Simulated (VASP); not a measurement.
# VASP on HfFe3Si2: levels and jobs varied, part 3 of 4

How do the results for HfFe3Si2 move with the method? The cell is invented: it takes the structure of a Materials Project entry for FeGe (space group 191 there), with some of its atoms replaced by other elements, volume scaled by an estimate. It may not be a known or stable phase. Left out of this account: 3 further runs (ase eos and density of states: it ended without a result to show; orbitals: starting orbitals for a run that is left out).

VASP 6.6.1, plane waves and PAW; the level of theory is named at each step.

Still holding for the runs below: The magnetic state follows from one typed start and may not be the lowest.

So far, pressure (GPa): step 2 (relaxation of the start cell) 0.0205; step 3 (k-mesh 6×6×7) -0.0480.

**4. Reference run**

Level of this step: PBE, spin-polarised from a ferromagnetic start; plane waves and PAW (Hf_pv, Fe, Si); invented cell (VASP).

A single point writes out density, ELF and potential.

The input, INCAR:

```
SYSTEM = HfFe3Si2
PREC = Accurate
ENCUT = 400
EDIFF = 1E-06
NELM = 100
ISMEAR = -1
SIGMA = 0.05
LREAL = .FALSE.
ALGO = Normal
GGA = PE
ISPIN = 2
MAGMOM = 0 3 3 3 0 0
LMAXMIX = 4
LORBIT = 11
LWAVE = .FALSE.
LCHARG = .TRUE.
ISIF = 2
LELF = .TRUE.
LVHAR = .TRUE.
```

The input, POSCAR:

```
HfFe3Si2
1.0
    5.1284355488      0.0000000472      0.0000000000
   -2.5642171927      4.4413553171      0.0000000000
    0.0000000000      0.0000000000      3.6629653432
Hf Fe Si
1 3 2
Direct
    0.0000000000      0.0000000000      0.0000000000
    0.5000000000      0.0000000000      0.0000000000
    0.5000000000      0.5000000000      0.0000000000
    0.0000000000      0.5000000000      0.0000000000
    0.3333333300      0.6666666700      0.5000000000
    0.6666666700      0.3333333300      0.5000000000
```

The input, KPOINTS:

```
Automatic mesh
0
Gamma
6 6 7
0 0 0
```

Potentials, in the order of the species: Hf_pv, Fe and Si (PBE family, release 64).

Run with:

```
$ mpirun -np 2 vasp_std
```

The log of the run:

```text
[banner, memory and clock lines left out]
running    2 mpi-ranks, on    1 nodes
 distrk:  each k-point on    2 cores,    1 groups
 distr:  one band on    1 cores,    2 groups

 POSCAR found type information on POSCAR HfFeSi
 POSCAR found :  3 types and       6 ions
 LDA part: xc-table for (Slater+PW92), standard interpolation
 POSCAR, INCAR and KPOINTS ok, starting setup
 FFT: planning ... GRIDC
 FFT: planning ... GRID_SOFT
 FFT: planning ... GRID
 WAVECAR not read
 entering main loop
       N       E                     dE             d eps       ncg     rms          rms(c)
DAV:   1     0.267933487109E+03    0.26793E+03   -0.15398E+04  3360   0.122E+03
DAV:   2    -0.286845898035E+02   -0.29662E+03   -0.28422E+03  3360   0.345E+02
DAV:   3    -0.491432620300E+02   -0.20459E+02   -0.19067E+02  4150   0.963E+01
DAV:   4    -0.502853750745E+02   -0.11421E+01   -0.11271E+01  4848   0.217E+01
DAV:   5    -0.503184543050E+02   -0.33079E-01   -0.33062E-01  4514   0.351E+00    0.599E+01
DAV:   6    -0.543855469132E+02   -0.40671E+01   -0.72848E+01  5028   0.976E+01    0.269E+01
DAV:   7    -0.511508518951E+02    0.32347E+01   -0.10417E+02  5262   0.102E+02    0.449E+01
DAV:   8    -0.470560796908E+02    0.40948E+01   -0.14898E+01  5288   0.339E+01    0.137E+01
DAV:   9    -0.466564428531E+02    0.39964E+00   -0.13486E+00  5068   0.103E+01    0.362E+00
DAV:  10    -0.466369390108E+02    0.19504E-01   -0.23302E-01  5200   0.350E+00    0.293E+00
DAV:  11    -0.466667083428E+02   -0.29769E-01   -0.10292E-01  5360   0.184E+00    0.181E+00
DAV:  12    -0.466693546765E+02   -0.26463E-02   -0.21885E-02  5030   0.108E+00    0.124E+00
DAV:  13    -0.466679600871E+02    0.13946E-02   -0.21161E-02  5132   0.758E-01    0.678E-01
DAV:  14    -0.466703247915E+02   -0.23647E-02   -0.16114E-02  5110   0.716E-01    0.284E-01
DAV:  15    -0.466712013688E+02   -0.87658E-03   -0.58155E-03  4868   0.494E-01    0.113E-01
DAV:  16    -0.466712691082E+02   -0.67739E-04   -0.43822E-04  4130   0.168E-01    0.723E-02
DAV:  17    -0.466712895230E+02   -0.20415E-04   -0.12248E-04  3954   0.479E-02    0.490E-02
DAV:  18    -0.466713013016E+02   -0.11779E-04   -0.30376E-05  5130   0.400E-02    0.240E-02
DAV:  19    -0.466713039711E+02   -0.26695E-05   -0.35020E-05  5140   0.434E-02    0.889E-03
DAV:  20    -0.466713044817E+02   -0.51067E-06   -0.23945E-06  2782   0.106E-02
   1 F= -.46671304E+02 E0= -.46645839E+02  d E =-.509307E-01  mag=     1.8346
```

Run time: 52 s. Hardware: 2 MPI ranks of AMD EPYC 9R14 (Zen 4), shared host; peak memory 0.33 GiB; 1.7 min of CPU time.

OUTCAR, selected parts (step 4):

```text
  LATTYP: Found a hexagonal cell.
 ALAT       =     5.1284355488
 C/A-ratio  =     0.7142461494

The static configuration has the point symmetry D_6h.

 Found     28 irreducible k-points:

   ENCUT  =  400.0 eV  29.40 Ry    5.42 a.u.   8.36  8.36  5.97*2*pi/ulx,y,z

   NELECT =      42.0000    total number of electrons

 E-fermi :   7.0250

 spin component 1
 k-point     1 :       0.0000    0.0000    0.0000
  band No.  band energies     occupation
    ...
     19       6.0112      1.00000
     20       6.3893      1.00000
     21       6.3893      1.00000
     22       6.4254      0.99999
     23       6.6528      0.99941
     24       7.7654      0.00000
     25       8.7680      0.00000
     26       8.7680      0.00000
     27      10.5799      0.00000
     28      10.5799      0.00000
    ...

 k-point     2 :       0.1667   -0.0000    0.0000
  band No.  band energies     occupation
    ...
     17       5.7749      1.00000
     18       5.8751      1.00000
     19       6.0375      1.00000
     20       6.2768      1.00000
     21       6.4137      1.00000
     22       7.0727      0.27789
     23       7.1972      0.03090
     24       7.8671      0.00000
     25       8.7903      0.00000
     26       8.8080      0.00000
    ...

 k-point     3 :       0.3333    0.0000    0.0000
  band No.  band energies     occupation
    ...
     17       5.5427      1.00000
     18       5.6631      1.00000
     19       5.9373      1.00000
     20       6.3250      1.00000
     21       6.4292      0.99999
     22       7.3693      0.00102
     23       7.6745      0.00000
     24       8.1252      0.00000
     25       8.8358      0.00000
     26       9.0996      0.00000
    ...

 k-point     4 :       0.5000    0.0000    0.0000
  band No.  band energies     occupation
    ...
     17       5.4474      1.00000
     18       5.5410      1.00000
     19       5.6531      1.00000
     20       6.4378      0.99999
     21       6.5094      0.99997
     22       7.2628      0.00851
     23       7.8254      0.00000
     24       8.2487      0.00000
     25       8.8212      0.00000
     26       9.7341      0.00000
    ...

  Total       -0.0575810     -0.0575809      0.0287205     -0.0000000      0.0000000      0.0000000
  in kB       -1.1057481     -1.1057480      0.5515312     -0.0000002      0.0000000      0.0000000
  external PRESSURE =      -0.5533216 kB  Pullay stress =       0.0000000 kB

  energy-cutoff  :      400.00
  volume of cell :       83.43
      direct lattice vectors                 reciprocal lattice vectors
     5.128435549  0.000000047  0.000000000     0.194991238  0.112578222  0.000000000
    -2.564217193  4.441355317  0.000000000    -0.000000002  0.225156495  0.000000000
     0.000000000  0.000000000  3.662965343     0.000000000  0.000000000  0.273002856

 POSITION                                       TOTAL-FORCE (eV/Angst)
 -----------------------------------------------------------------------------------
      0.00000      0.00000      0.00000        -0.000000      0.000000     -0.000000
      2.56422      0.00000      0.00000        -0.000000      0.000000     -0.000000
      1.28211      2.22068      0.00000        -0.000000      0.000000     -0.000000
     -1.28211      2.22068      0.00000        -0.000000      0.000000     -0.000000
      0.00000      2.96090      1.83148         0.000000     -0.000000      0.000000
      2.56422      1.48045      1.83148        -0.000000      0.000000     -0.000000
 -----------------------------------------------------------------------------------
    total drift:                                0.000000      0.000000     -0.000000

  FREE ENERGIE OF THE ION-ELECTRON SYSTEM (eV)
  ---------------------------------------------------
  free  energy   TOTEN  =       -46.6713044817 eV

  energy  without entropy=      -46.6203737998  energy(sigma->0) =      -46.64583914

 total charge
# of ion       s       p       d       tot
------------------------------------------
    1        0.424   6.405   1.574   8.403
    2        0.498   0.590   6.536   7.624
    3        0.498   0.590   6.536   7.624
    4        0.498   0.590   6.536   7.624
    5        0.747   0.869   0.000   1.616
    6        0.747   0.869   0.000   1.616
--------------------------------------------------
tot          3.411   9.914  21.183  34.508

 magnetization (x)
# of ion       s       p       d       tot
------------------------------------------
    1       -0.014  -0.025  -0.220  -0.259
    2       -0.000  -0.001   0.753   0.751
    3       -0.000  -0.001   0.753   0.751
    4       -0.000  -0.001   0.753   0.751
    5       -0.008  -0.019   0.000  -0.027
    6       -0.008  -0.019   0.000  -0.027
--------------------------------------------------
tot         -0.031  -0.067   2.040   1.942

[... 3 parts as in an earlier step ...]

[... 11 further parts left out ...]
```

With spin, VASP writes an ELF for each channel.

Numbers from this step:

```
electronic steps        : 20
energy at zero smearing : -46.65 eV
pressure                : -0.05533 GPa
```

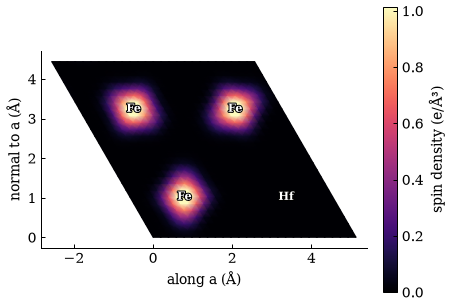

Spin density in the ab plane at fractional z = 0.000, with atoms of Hf and Fe within 0.2 Å of it. The map starts off the cell's origin, so that atoms lie inside it.

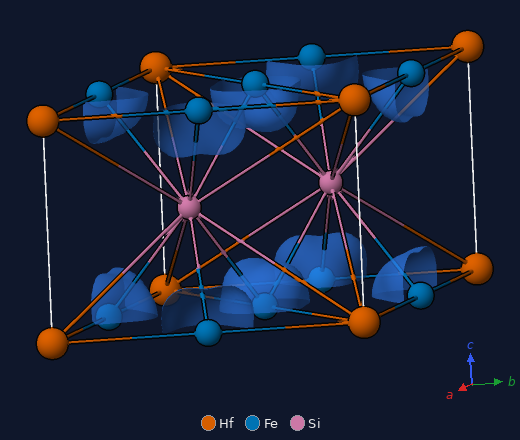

Surface of spin density = 0.085 e/Å³, which holds about 70 % of the integral of its size.

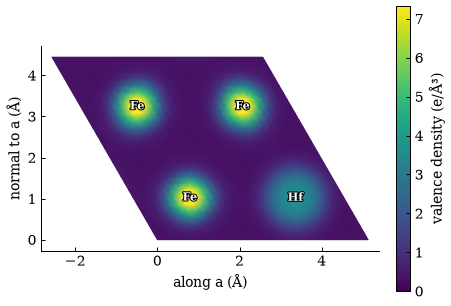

Valence density in the ab plane at fractional z = 0.000, with atoms of Hf and Fe within 0.2 Å of it. It is the smooth field of the valence electrons, not physical close to the nuclei. The map starts off the cell's origin, so that atoms lie inside it.

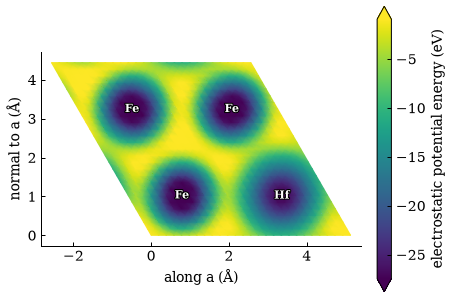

Electrostatic potential energy in the ab plane at fractional z = 0.000, with atoms of Hf and Fe within 0.2 Å of it. With pseudopotentials it is smooth inside the atoms' cores, unlike the true potential. The map starts off the cell's origin, so that atoms lie inside it.

In this run the pressure is -0.06 GPa, small enough to go on.

**5. Density, ELF and potential (BLYP)**

This step: BLYP, spin-polarised from a ferromagnetic start; plane waves and PAW (Hf_sv_GW, Fe_sv_GW, Si_GW); invented cell (VASP 6.6.1).

A single point writes out density, ELF and potential. BLYP comes from molecular chemistry and underbinds dense solids.

The input, INCAR:

```
SYSTEM = HfFe3Si2
PREC = Accurate
ENCUT = 510
EDIFF = 1E-06
NELM = 100
ISMEAR = 1
SIGMA = 0.1
LREAL = .FALSE.
ALGO = Normal
GGA = B5
ALDAX = 1
AGGAX = 1
AGGAC = 1
ALDAC = 0
ISPIN = 2
MAGMOM = 0 3 3 3 0 0
LMAXMIX = 4
LORBIT = 11
LWAVE = .FALSE.
LCHARG = .TRUE.
ISIF = 2
LELF = .TRUE.
LVHAR = .TRUE.
```

POSCAR is that of step 4.

KPOINTS is that of step 4.

Potentials, in the order of the species: Hf_sv_GW, Fe_sv_GW and Si_GW (PBE family, release 64).

Run with:

```
$ mpirun -np 2 vasp_std
```

The log of the run:

```text
[banner, memory and clock lines left out]
running    2 mpi-ranks, on    1 nodes
 distrk:  each k-point on    2 cores,    1 groups
 distr:  one band on    1 cores,    2 groups

 POSCAR found type information on POSCAR HfFeSi
 POSCAR found :  3 types and       6 ions
|                                                                             |
|               ----> ADVICE to this user running VASP <----                  |
|                                                                             |
|     You enforced a specific xc type in the INCAR file but a different       |
|     [... a line on the potential file left out ...]
|     I HOPE YOU KNOW WHAT YOU ARE DOING!                                     |
|                                                                             |

 LDA part: xc-table for (Slater(with rela. corr.)+VWN5), standard interpolation
 POSCAR, INCAR and KPOINTS ok, starting setup
 FFT: planning ... GRIDC
 FFT: planning ... GRID_SOFT
 FFT: planning ... GRID
 WAVECAR not read
 entering main loop
       N       E                     dE             d eps       ncg     rms          rms(c)
DAV:   1     0.171755077241E+04    0.17176E+04   -0.30186E+04  7146   0.304E+03
DAV:   2     0.240508541439E+03   -0.14770E+04   -0.14267E+04  7468   0.116E+03
DAV:   3    -0.232177128604E+02   -0.26373E+03   -0.24485E+03  9992   0.664E+02
DAV:   4    -0.527878282743E+02   -0.29570E+02   -0.27277E+02 10276   0.258E+02
DAV:   5    -0.565781834399E+02   -0.37904E+01   -0.36290E+01 10296   0.557E+01    0.194E+02
DAV:   6    -0.809774816758E+02   -0.24399E+02   -0.23550E+02  8960   0.458E+02    0.558E+01
DAV:   7    -0.860421684530E+02   -0.50647E+01   -0.50666E+02  8648   0.685E+02    0.114E+02
DAV:   8    -0.488146030379E+02    0.37228E+02   -0.86989E+01  9216   0.253E+02    0.543E+01
DAV:   9    -0.475616378898E+02    0.12530E+01   -0.96674E+00 10304   0.479E+01    0.251E+01
DAV:  10    -0.472043351911E+02    0.35730E+00   -0.76918E-01 10304   0.805E+00    0.295E+01
DAV:  11    -0.473135543393E+02   -0.10922E+00   -0.81574E-02 10272   0.345E+00    0.367E+01
DAV:  12    -0.468762838768E+02    0.43727E+00   -0.69578E-01  9096   0.152E+01    0.341E+01
DAV:  13    -0.468664134924E+02    0.98704E-02   -0.74242E-02 10280   0.374E+00    0.400E+01
DAV:  14    -0.469323216057E+02   -0.65908E-01   -0.36538E-02  9360   0.192E+00    0.352E+01
DAV:  15    -0.468414054219E+02    0.90916E-01   -0.74703E-02  9176   0.272E+00    0.243E+01
DAV:  16    -0.468315849793E+02    0.98204E-02   -0.16108E-02 10200   0.174E+00    0.203E+01
DAV:  17    -0.468287707975E+02    0.28142E-02   -0.28270E-03  9616   0.785E-01    0.161E+01
DAV:  18    -0.468263295341E+02    0.24413E-02   -0.58251E-03  8984   0.137E+00    0.966E+00
DAV:  19    -0.468252143445E+02    0.11152E-02   -0.64654E-03  9432   0.132E+00    0.350E+00
DAV:  20    -0.468247970097E+02    0.41733E-03   -0.13760E-03 10288   0.467E-01    0.168E+00
DAV:  21    -0.468248130642E+02   -0.16055E-04   -0.13983E-04 10032   0.178E-01    0.133E+00
DAV:  22    -0.468248041193E+02    0.89449E-05   -0.64346E-05  9616   0.111E-01    0.521E-01
DAV:  23    -0.468248043059E+02   -0.18662E-06   -0.12582E-05  8144   0.607E-02    0.175E-01
DAV:  24    -0.468248050730E+02   -0.76713E-06   -0.18171E-06  5264   0.244E-02
   1 F= -.46824805E+02 E0= -.46824118E+02  d E =-.205983E-02  mag=    -1.6853
```

Elapsed: 3.3 min, on 2 MPI ranks; peak memory 0.5 GiB.

From OUTCAR (step 5):

```text
   k-points           NKPTS =     28   k-points in BZ     NKDIM =     28   number of bands    NBANDS=     46

   ENCUT  =  510.0 eV  37.48 Ry    6.12 a.u.   9.44  9.44  6.74*2*pi/ulx,y,z

   NELECT =      68.0000    total number of electrons

 E-fermi :   9.6399

 spin component 1
 k-point     1 :       0.0000    0.0000    0.0000
  band No.  band energies     occupation
    ...
     29       8.6881      1.00000
     30       8.6881      1.00000
     31       8.8994      1.00000
     32       9.1066      1.00000
     33       9.1066      1.00000
     34       9.7027      0.06793
     35       9.7027      0.06792
     36      10.0181     -0.00000
     37      10.9960     -0.00000
     38      12.0308      0.00000
    ...

 k-point     2 :       0.1667   -0.0000    0.0000
  band No.  band energies     occupation
    ...
     30       8.7471      1.00000
     31       8.9714      1.00000
     32       9.2571      1.00000
     33       9.5977      0.82405
     34       9.6257      0.61847
     35       9.9502     -0.00005
     36      10.1291     -0.00000
     37      11.0520     -0.00000
     38      11.9600      0.00000
     39      12.0140      0.00000
    ...

  Total        3.0061630      3.0061628      1.6933069      0.0000004     -0.0000000      0.0000000
  in kB       57.7284465     57.7284433     32.5171918      0.0000081     -0.0000000      0.0000000
  external PRESSURE =      49.3246939 kB  Pullay stress =       0.0000000 kB

 POSITION                                       TOTAL-FORCE (eV/Angst)
 -----------------------------------------------------------------------------------
      0.00000      0.00000      0.00000         0.000000      0.000000      0.000000
      2.56422      0.00000      0.00000         0.000000      0.000000      0.000000
      1.28211      2.22068      0.00000         0.000000      0.000000      0.000000
     -1.28211      2.22068      0.00000         0.000000      0.000000      0.000000
      0.00000      2.96090      1.83148        -0.000000      0.000000      0.000000
      2.56422      1.48045      1.83148        -0.000000     -0.000000      0.000000
 -----------------------------------------------------------------------------------
    total drift:                               -0.000000      0.000000     -0.000000

  FREE ENERGIE OF THE ION-ELECTRON SYSTEM (eV)
  ---------------------------------------------------
  free  energy   TOTEN  =       -46.8248050730 eV

  energy  without entropy=      -46.8227452443  energy(sigma->0) =      -46.82411846

 magnetization (x)
# of ion       s       p       d       f       tot
--------------------------------------------------
    1        0.069   0.002   0.181  -0.002   0.251
    2       -0.001   0.000  -0.677   0.000  -0.678
    3       -0.001   0.000  -0.677   0.000  -0.678
    4       -0.001   0.000  -0.677   0.000  -0.678
    5        0.006   0.017   0.001   0.000   0.025
    6        0.006   0.017   0.001   0.000   0.025
--------------------------------------------------
tot          0.079   0.036  -1.848  -0.001  -1.734

[... 3 parts as in an earlier step ...]

[... 17 further parts left out ...]
```

The PAW data sets were made with PBE, which is usual practice but a small mismatch for other functionals. At this level the cell is under a pressure of 4.9 GPa, so at these settings it is away from equilibrium.

This step gave:

```
electronic steps                                  : 24
electrons                                         : 68
bands                                             : 46
free energy (TOTEN)                               : -46.82 eV
energy at zero smearing                           : -46.82 eV
Fermi energy                                      : 9.640 eV
pressure                                          : 4.932 GPa
moment of the cell, from the last line of the log : -1.685 μB
```

Spin moment in the PAW sphere by atom:

```
atom  spin moment in the PAW sphere (μB)
 Hf1                               0.251
 Fe2                              -0.678
 Fe3                              -0.678
 Fe4                              -0.678
 Si5                               0.025
 Si6                               0.025
```

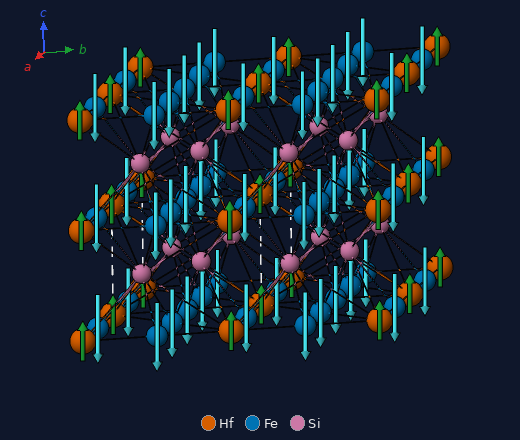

Spin moment in the PAW sphere as arrows, the longest 0.678 μB. Up and down stand for the sign. Arrows give size and sign along the axis of quantisation, drawn up and down the page. Each arrow also spans its atom, so small moments look longer than they are. The two directions have two colours. 2×2×2 cells are drawn. Some periodic images of atoms are drawn too.

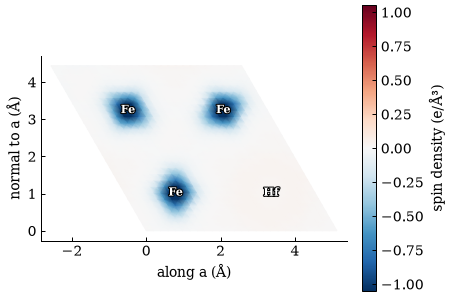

Spin density in the ab plane at fractional z = 0.000, with atoms of Hf and Fe within 0.2 Å of it. The map starts off the cell's origin, so that atoms lie inside it.

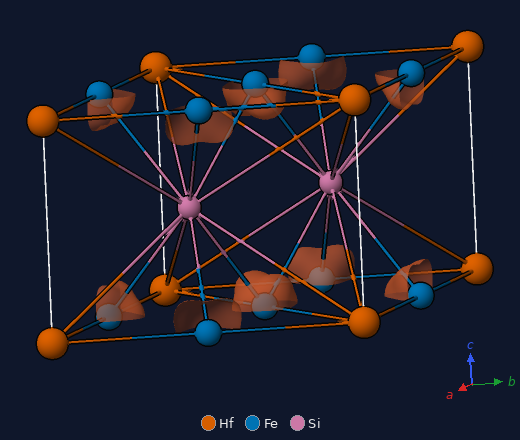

Surface of spin density = −0.28 e/Å³, which holds about 50 % of the integral of its size.

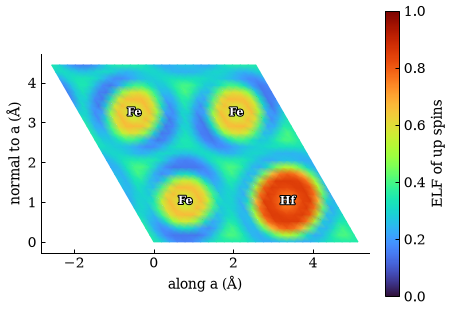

ELF of up spins in the ab plane at fractional z = 0.000, with atoms of Hf and Fe within 0.2 Å of it. It is the smooth field of the valence electrons, not physical close to the nuclei. The map starts off the cell's origin, so that atoms lie inside it.

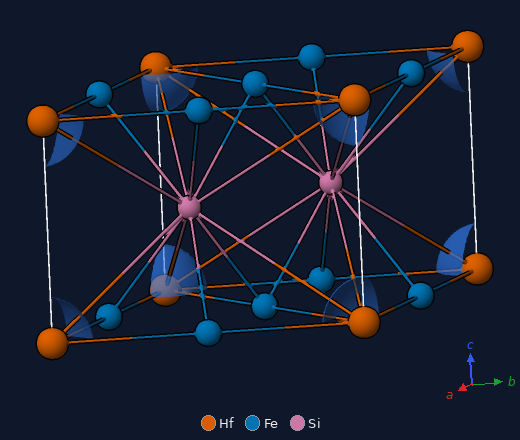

Surface of ELF of up spins = 0.79.

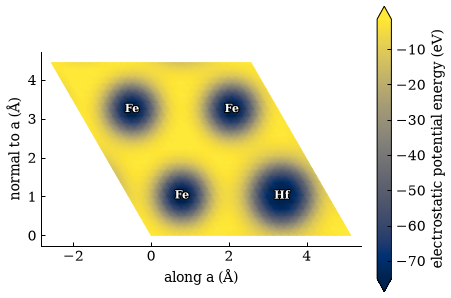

Electrostatic potential energy in the ab plane at fractional z = 0.000, with atoms of Hf and Fe within 0.2 Å of it. With pseudopotentials it is smooth inside the atoms' cores, unlike the true potential. The map starts off the cell's origin, so that atoms lie inside it.

In this run the pressure is 4.93 GPa, with stress components up to 5.77 GPa and forces up to 0.000 eV/Å, so either the cell is not fully relaxed at these settings or the loop stopped before the stress settled.

[end of part 3 of 4]

[Lines on the potential files, build, host, timing and source positions are cut from VASP's logs without a mark.]

[Logs are printed without paths, hosts, clocks, repeated set-up lines and the standing remarks that a program may print on its own settings, such as how far it seeks lower states.]

[Hosts, paths, dates, database ids (printed as entryN), source tags and the programs' standing remarks are cut or masked in the printed files.]

[A measured line is paired with the nearest computed mode of its activity, which favours agreement.]

[In band tables of VASP the shares of atoms and orbitals are scaled to a sum of 1 inside the atoms' spheres.]
